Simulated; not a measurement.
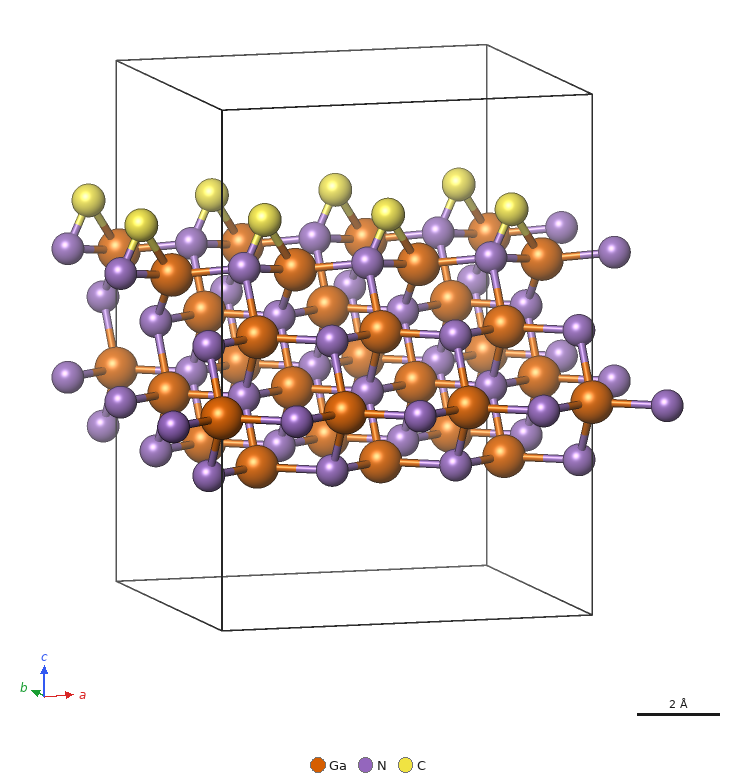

The structure as given in the input (ball-and-stick view of the 3 × 2 repeat of the cell, with the vacuum cut short, seen slightly off an axis; bonded neighbours outside the cell are drawn too). An atom can appear more than once, as a periodic image.

## Ga$_{4}$CN$_{4}$: single-point calculation (part 1 of 2)

System: Ga$_{4}$CN$_{4}$ (slab, 9 atoms in the cell).
Method: DFT PBEsol, scalar-relativistic, plane waves, PAW, PAW set soft_1, spin-polarised.

The structure derives from a Materials Project entry. Figures and captions count atoms from 1; the log counts them from 0 in places.

## Input file
```yaml
crystal:
  lattice:
    - [3.1808233639, 0.0, 0.0]
    - [0.0, 4.4983635407, 0.0]
    - [0.0, 0.0, 21.7974273702]
  atoms:
    - { symbol: Ga, position: [0.5, 0.5, 0.1835078944] }
    - { symbol: "N", position: [0.0, 0.25, 0.1835078944] }
    - { symbol: Ga, position: [0.0, 0.0, 0.2564711691] }
    - { symbol: "N", position: [0.5, 0.75, 0.2564711691] }
    - { symbol: Ga, position: [0.5, 0.4941215227, 0.3318572234] }
    - { symbol: "N", position: [0.0, 0.2524281737, 0.3313218157] }
    - { symbol: Ga, position: [0.0, 0.9493668018, 0.3931848484] }
    - { symbol: "N", position: [0.5, 0.7485526293, 0.4035993432] }
    - { symbol: C, position: [0.6666666667, 0.7485526293, 0.4577341721], spin: 2.0 }
basis:
  ecutwfc: 420
kpoints:
  mp_grid: { grid: [8, 6, 1] }
hamiltonian:
  xc: pbesol
  pseudopotentials: { kind: paw, paw: { folder: soft_1 } }
scf:
  occupations: { method: gaussian, width: 0.05 }
output:
  forces: true
  eigenvalues: true
  populations: true
  write_density: true
  write_potential: true
  elf: true
  volumetric_format: npy
magnetization:
  spin_polarized: true
efield:
  axis: 3
  dipole_correction: true
  ramp_width: 0.04
```

Machine: 2 threads of Arm Neoverse V2, 24 GiB of memory available, shared host.

Launched with:
```bash
dft run input.yaml --threads 2 --pin off --max-ram 6144MiB --backend cpu --events-out ev --progress --plain --runs-dir out
```

## Output
```
Warning: [file] the record states the generating functional pbe (its physics header spells it `PBE`), which answers neither for hamiltonian.xc's functional nor for the pbesol family's — results may be inconsistent (PPs are generated against a specific XC)
Warning: [file] the record states the generating functional pbe (its physics header spells it `PBE`), which answers neither for hamiltonian.xc's functional nor for the pbesol family's — results may be inconsistent (PPs are generated against a specific XC)
Warning: [file] the record states the generating functional pbe (its physics header spells it `PBE`), which answers neither for hamiltonian.xc's functional nor for the pbesol family's — results may be inconsistent (PPs are generated against a specific XC)
Engine: dft, aarch64-unknown-linux-gnu
Pseudopotentials: kind: paw
Pseudopotential: Ga, paw, valence charge 13, recommended cutoff 420 eV (normal), [file]
Pseudopotential: N, paw, valence charge 5, recommended cutoff 420 eV (normal), [file]
Pseudopotential: C, paw, valence charge 4, recommended cutoff 420 eV (normal), [file]
Functional definition: PBEsol
  exchange = pbesol_x
  correlation = pbesol_c
Crystal: 9 atoms, lattice volume = 311.888 Å³
Basis set: ecut = 420 eV, 6101 PW (Γ), exchange–correlation on 48×64×300 points (8 copies of the dense FFT grid, shifted against one another)
Bands: 48, of which v1, the nominal top of the filled ones, is band 38 counted from 1 (37 counted from 0)
Symmetry: 1 space group operations
k-points: 26 of 48 (time reversal used)
Non-local potential: Ga, projectors of the file, l = 0: 2, l = 1: 2, l = 2: 3, l = 3: 1
Non-local potential: N, projectors of the file, l = 0: 2, l = 1: 2, l = 2: 1
Non-local potential: C, projectors of the file, l = 0: 2, l = 1: 2, l = 2: 1
PAW form: soft (Blöchl's): semilocal exchange-correlation on the pseudo side does not see the compensation charge
PAW frozen core: Ga, regenerated for the run's functional, and the local potential with it (the file was generated under x = pbe(κ = 0.804, μ = 0.2195149727645171), c = pbe(β = 0.06672455060314922))
PAW frozen core: N, regenerated for the run's functional, and the local potential with it (the file was generated under x = pbe(κ = 0.804, μ = 0.2195149727645171), c = pbe(β = 0.06672455060314922))
PAW frozen core: C, regenerated for the run's functional, and the local potential with it (the file was generated under x = pbe(κ = 0.804, μ = 0.2195149727645171), c = pbe(β = 0.06672455060314922))
PAW one-centre angular grid: Ga, 590 points (default); XC on 64 Gauss nodes
PAW one-centre angular grid: N, 110 points (default); XC on 64 Gauss nodes
PAW one-centre angular grid: C, 110 points (default); XC on 64 Gauss nodes
Initial density: superposition of atomic densities (neutral atoms: chi_scale 0, normalization atom)
Starting moments: Σ|m| = 2 μB on 1 of 9 sites
Initial wavefunctions: pseudopotential atomic-orbital guess
Functional: x = pbesol(κ = 0.804, μ = 0.12345679012345678), c = pbesol(β = 0.046)
SCF iter   1: F=—  HF=-16736.531599 eV  |F-HF|=—  |Δ(HF+E_count)|=         —  Δρ=4.46e-2 (↑4.32e-2 ↓4.46e-2)  dr2=2.99e1  dr2_m=2.27e-1  M=1.929 μB ∫|m|=1.948 μB  β_m=0.30  ethr=3.10e-3  p=0.000 e·Å  D=2.07e-6 V/Å  ΔV_dip=-0.00 eV  dr2_dipole=3.10e-1  V_vac-E_F(+/−)=6.88/6.88 eV  ⟨swp⟩=8.1  Hψ=11326  notcnv=0  defer=17
efield: sawtooth ramp at fractional position 0.8006 (placed from the atoms, in the widest stretch of the axis that holds none; the zero of the levels goes with the place), width 0.0400; the density the first Hamiltonian is built on has a dipole p = 0.000 e·Å; the dipole correction subtracts the counter field D = 2.07e-6 V/Å, which shifts the + side's vacuum level by -0.00 eV against the − side's; the planar-averaged density in the ramp window peaks in size at 3.3e-6 e/Å³
preconditioner: auto → LDOS  [metal: Δε(μ)=0.040 eV  Ē_g=15.274 eV  σ=0.050 eV  W_gap=0.42  n_scr=46 (ndim 8)  ℏωp=18.3 eV  f_vac=0.597  D(μ)=1.91/eV (n_scr^D=6)]
spin=Collinear: LDOS preconditioning applied to the charge; magnetization (m = ρ↑ − ρ↓) channel mixes plain (no charge-response kernel on spin).
SCF iter   2: F=—  HF=-16730.756130 eV  |F-HF|=—  |Δ(HF+E_count)|=    5.78e0  Δρ=2.53e-2 (↑2.37e-2 ↓2.53e-2)  dr2=9.15e0  dr2_m=1.34e-1  M=1.930 μB ∫|m|=1.946 μB  β_m=0.30  ethr=3.10e-3  p=-0.022 e·Å  D=-1.27e-2 V/Å  ΔV_dip=0.28 eV  dr2_dipole=3.46e-1  V_vac-E_F(+/−)=6.50/6.22 eV  ⟨swp⟩=3.0  Hψ=5487  notcnv=0  defer=206  κ⁻¹=1.0e0(r=1)
SCF iter   3: F=—  HF=-16728.673892 eV  |F-HF|=—  |Δ(HF+E_count)|=    2.08e0  Δρ=1.12e-2 (↑1.01e-2 ↓1.12e-2)  dr2=1.43e0  dr2_m=9.39e-2  M=1.853 μB ∫|m|=1.869 μB  β_m=0.30  ethr=3.10e-3  p=-0.068 e·Å  D=-3.95e-2 V/Å  ΔV_dip=0.86 eV  dr2_dipole=4.08e-1  V_vac-E_F(+/−)=6.05/5.19 eV  ⟨swp⟩=3.1  Hψ=5363  notcnv=0  defer=229  κ⁻¹=1.9e-2(r=2)
SCF iter   4: F=—  HF=-16728.606027 eV  |F-HF|=—  |Δ(HF+E_count)|=   6.79e-2  Δρ=6.62e-3 (↑5.76e-3 ↓6.62e-3)  dr2=2.77e-1  dr2_m=6.28e-2  M=1.720 μB ∫|m|=1.735 μB  β_m=0.30  ethr=1.88e-3  p=-0.112 e·Å  D=-6.51e-2 V/Å  ΔV_dip=1.42 eV  dr2_dipole=7.23e-2  V_vac-E_F(+/−)=5.97/4.55 eV  ⟨swp⟩=2.2  Hψ=2998  notcnv=0  defer=230  κ⁻¹=1.3e-2(r=3)
SCF iter   5: F=—  HF=-16728.636660 eV  |F-HF|=—  |Δ(HF+E_count)|=   3.06e-2  Δρ=4.31e-3 (↑4.11e-3 ↓4.31e-3)  dr2=4.56e-2  dr2_m=4.27e-2  M=1.662 μB ∫|m|=1.678 μB  β_m=0.30  ethr=3.65e-4  p=-0.136 e·Å  D=-7.92e-2 V/Å  ΔV_dip=1.73 eV  dr2_dipole=8.78e-3  V_vac-E_F(+/−)=5.91/4.19 eV  ⟨swp⟩=2.6  Hψ=3244  notcnv=0  defer=229  κ⁻¹=8.9e-4(r=4)
SCF iter   6: F=—  HF=-16728.665332 eV  |F-HF|=—  |Δ(HF+E_count)|=   2.87e-2  Δρ=3.19e-3 (↑3.11e-3 ↓3.19e-3)  dr2=2.81e-3  dr2_m=2.76e-2  M=1.650 μB ∫|m|=1.667 μB  β_m=0.30  ethr=6.00e-5  p=-0.143 e·Å  D=-8.30e-2 V/Å  ΔV_dip=1.81 eV  dr2_dipole=5.91e-5  V_vac-E_F(+/−)=5.90/4.09 eV  ⟨swp⟩=2.1  Hψ=3335  notcnv=0  defer=229  κ⁻¹=1.1e-4(r=5)
SCF iter   7: F=—  HF=-16728.680084 eV  |F-HF|=—  |Δ(HF+E_count)|=   1.48e-2  Δρ=2.58e-3 (↑2.58e-3 ↓2.48e-3)  dr2=9.64e-4  dr2_m=1.80e-2  M=1.631 μB ∫|m|=1.648 μB  β_m=0.30  ethr=3.69e-6  p=-0.143 e·Å  D=-8.28e-2 V/Å  ΔV_dip=1.81 eV  dr2_dipole=1.22e-5  V_vac-E_F(+/−)=5.88/4.07 eV  ⟨swp⟩=2.1  Hψ=4332  notcnv=0  defer=229  κ⁻¹=1.4e-5(r=6)
SCF iter   8: F=—  HF=-16728.689171 eV  |F-HF|=—  |Δ(HF+E_count)|=   9.09e-3  Δρ=2.08e-3 (↑2.08e-3 ↓1.97e-3)  dr2=8.57e-4  dr2_m=1.16e-2  M=1.616 μB ∫|m|=1.634 μB  β_m=0.30  ethr=1.27e-6  p=-0.142 e·Å  D=-8.22e-2 V/Å  ΔV_dip=1.79 eV  dr2_dipole=8.21e-5  V_vac-E_F(+/−)=5.87/4.08 eV  ⟨swp⟩=2.3  Hψ=4306  notcnv=0  defer=229  κ⁻¹=2.3e-6(r=7)
SCF iter   9: F=—  HF=-16728.694666 eV  |F-HF|=—  |Δ(HF+E_count)|=   5.50e-3  Δρ=1.76e-3 (↑1.76e-3 ↓1.57e-3)  dr2=1.16e-3  dr2_m=7.78e-3  M=1.600 μB ∫|m|=1.618 μB  β_m=1.20  ethr=1.13e-6  p=-0.141 e·Å  D=-8.20e-2 V/Å  ΔV_dip=1.79 eV  dr2_dipole=1.55e-4  V_vac-E_F(+/−)=5.87/4.08 eV  ⟨swp⟩=2.1  Hψ=4374  notcnv=0  defer=225
Mixer restart at iter 9: flushing history
spin-set hold released at iteration 9 (site moments contracting): the magnetisation degrees of freedom join the quasi-Newton model from the next iteration; the mixer history was flushed
SCF iter  10: F=—  HF=-16728.704129 eV  |F-HF|=—  |Δ(HF+E_count)|=   9.46e-3  Δρ=1.09e-3 (↑1.09e-3 ↓5.47e-4)  dr2=9.64e-3  dr2_m=1.21e-3  M=1.538 μB ∫|m|=1.558 μB  β_m=0.38  ethr=1.13e-6  p=-0.141 e·Å  D=-8.20e-2 V/Å  ΔV_dip=1.79 eV  dr2_dipole=2.27e-3  V_vac-E_F(+/−)=5.85/4.07 eV  ⟨swp⟩=3.0  Hψ=5219  notcnv=0  defer=221
density mixer auto → msr1: a metal under ldos (density of states about μ 0.61 of a free-electron gas's, 46 screened modes)
SCF iter  11: F=—  HF=-16728.704689 eV  |F-HF|=—  |Δ(HF+E_count)|=   5.61e-4  Δρ=9.39e-4 (↑9.39e-4 ↓4.46e-4)  dr2=6.68e-3  dr2_m=9.57e-4  M=1.530 μB ∫|m|=1.551 μB  β_m=0.69  ethr=1.13e-6  p=-0.141 e·Å  D=-8.19e-2 V/Å  ΔV_dip=1.78 eV  dr2_dipole=1.58e-3  V_vac-E_F(+/−)=5.85/4.07 eV  ⟨swp⟩=2.1  Hψ=3059  notcnv=0  defer=213
SCF iter  12: F=—  HF=-16728.705351 eV  |F-HF|=—  |Δ(HF+E_count)|=   6.61e-4  Δρ=2.77e-4 (↑2.77e-4 ↓1.70e-4)  dr2=1.41e-3  dr2_m=3.85e-5  M=1.504 μB ∫|m|=1.523 μB  β_m=0.81  ethr=1.13e-6  p=-0.140 e·Å  D=-8.14e-2 V/Å  ΔV_dip=1.78 eV  dr2_dipole=2.81e-4  V_vac-E_F(+/−)=5.85/4.08 eV  ⟨swp⟩=2.6  Hψ=4512  notcnv=0  defer=213
SCF iter  13: F=—  HF=-16728.705414 eV  |F-HF|=—  |Δ(HF+E_count)|=   6.27e-5  Δρ=9.39e-5 (↑9.39e-5 ↓9.32e-5)  dr2=1.18e-4  dr2_m=1.16e-5  M=1.505 μB ∫|m|=1.524 μB  β_m=0.81  ethr=1.13e-6  p=-0.140 e·Å  D=-8.14e-2 V/Å  ΔV_dip=1.78 eV  dr2_dipole=7.92e-6  V_vac-E_F(+/−)=5.86/4.08 eV  ⟨swp⟩=2.0  Hψ=3042  notcnv=0  defer=213
SCF iter  14: F=—  HF=-16728.705434 eV  |F-HF|=—  |Δ(HF+E_count)|=   2.02e-5  Δρ=4.55e-5 (↑3.39e-5 ↓4.55e-5)  dr2=2.26e-5  dr2_m=9.64e-7  M=1.505 μB ∫|m|=1.523 μB  β_m=0.84  ethr=1.55e-7  p=-0.141 e·Å  D=-8.16e-2 V/Å  ΔV_dip=1.78 eV  dr2_dipole=4.68e-9  V_vac-E_F(+/−)=5.86/4.08 eV  ⟨swp⟩=2.4  Hψ=4405  notcnv=0  defer=213
SCF iter  15: F=—  HF=-16728.705478 eV  |F-HF|=—  |Δ(HF+E_count)|=   4.44e-5  Δρ=2.46e-5 (↑2.08e-5 ↓2.46e-5)  dr2=7.91e-6  dr2_m=7.53e-8  M=1.505 μB ∫|m|=1.524 μB  β_m=0.69  ethr=2.97e-8  p=-0.141 e·Å  D=-8.17e-2 V/Å  ΔV_dip=1.78 eV  dr2_dipole=8.95e-8  V_vac-E_F(+/−)=5.86/4.08 eV  ⟨swp⟩=2.0  Hψ=4295  notcnv=0  defer=213
SCF iter  16: F=—  HF=-16728.705477 eV  |F-HF|=—  |Δ(HF+E_count)|=   1.29e-6  Δρ=6.90e-6 (↑6.09e-6 ↓6.90e-6)  dr2=3.48e-7  dr2_m=4.64e-8  M=1.506 μB ∫|m|=1.524 μB  β_m=0.67  ethr=1.04e-8  p=-0.141 e·Å  D=-8.17e-2 V/Å  ΔV_dip=1.78 eV  dr2_dipole=1.40e-8  V_vac-E_F(+/−)=5.86/4.08 eV  ⟨swp⟩=2.0  Hψ=4221  notcnv=0  defer=213
SCF iter  17: F=—  HF=-16728.705477 eV  |F-HF|=—  |Δ(HF+E_count)|=   3.59e-7  Δρ=3.19e-6 (↑3.19e-6 ↓2.66e-6)  dr2=7.57e-8  dr2_m=1.69e-8  M=1.506 μB ∫|m|=1.524 μB  β_m=0.74  ethr=1.32e-10  p=-0.141 e·Å  D=-8.17e-2 V/Å  ΔV_dip=1.78 eV  dr2_dipole=1.34e-8  V_vac-E_F(+/−)=5.86/4.08 eV  ⟨swp⟩=20.5  Hψ=24747  notcnv=0
SCF iter  18: F=—  HF=-16728.705477 eV  |F-HF|=—  |Δ(HF+E_count)|=   1.47e-7  Δρ=1.28e-6 (↑1.28e-6 ↓1.23e-6)  dr2=2.45e-8  dr2_m=2.70e-9  M=1.506 μB ∫|m|=1.524 μB  β_m=0.76  ethr=9.96e-11  p=-0.141 e·Å  D=-8.17e-2 V/Å  ΔV_dip=1.78 eV  dr2_dipole=8.13e-9  V_vac-E_F(+/−)=5.86/4.08 eV  ⟨swp⟩=12.0  Hψ=17522  notcnv=0
SCF iter  19: F=-16728.705477 eV  HF=-16728.705477 eV  |F-HF|=8.99e-9  |Δ(HF+E_count)|=   3.68e-8  Δρ=5.14e-7 (↑5.14e-7 ↓4.73e-7)  dr2=3.34e-9  dr2_m=3.00e-10  M=1.506 μB ∫|m|=1.524 μB  ethr=3.23e-11  p=-0.141 e·Å  D=-8.17e-2 V/Å  ΔV_dip=1.78 eV  dr2_dipole=8.85e-10  V_vac-E_F(+/−)=5.86/4.08 eV  ⟨swp⟩=10.8  Hψ=16396  notcnv=0
SCF 1 converged in 19 iterations: F = -16728.705477 eV  dr2 = 3.34e-9
  greatest PAW one-centre occupation: 0.996 electrons in one spin orbital (limit 2), on the Ga atom at site 6 (counted from 0), in its partial waves of l = 2
```

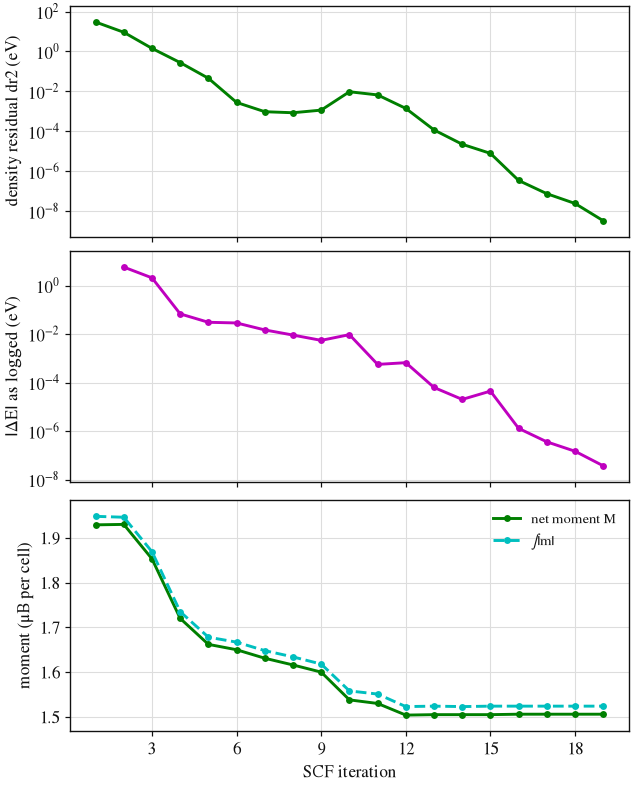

Convergence of the self-consistent field: density residual dr2, size of the energy change and magnetic moment against the SCF iteration. The residual comes down, with one marked jump up, by a factor of about 8, at step 10. The net moment goes from 1.9 to 1.5 μB per cell.

The PBEsol single point behind this (9 atoms in its input) took 77 s of wall time on 2 threads of Arm Neoverse V2. The machine was shared with other jobs. The program was a development build.
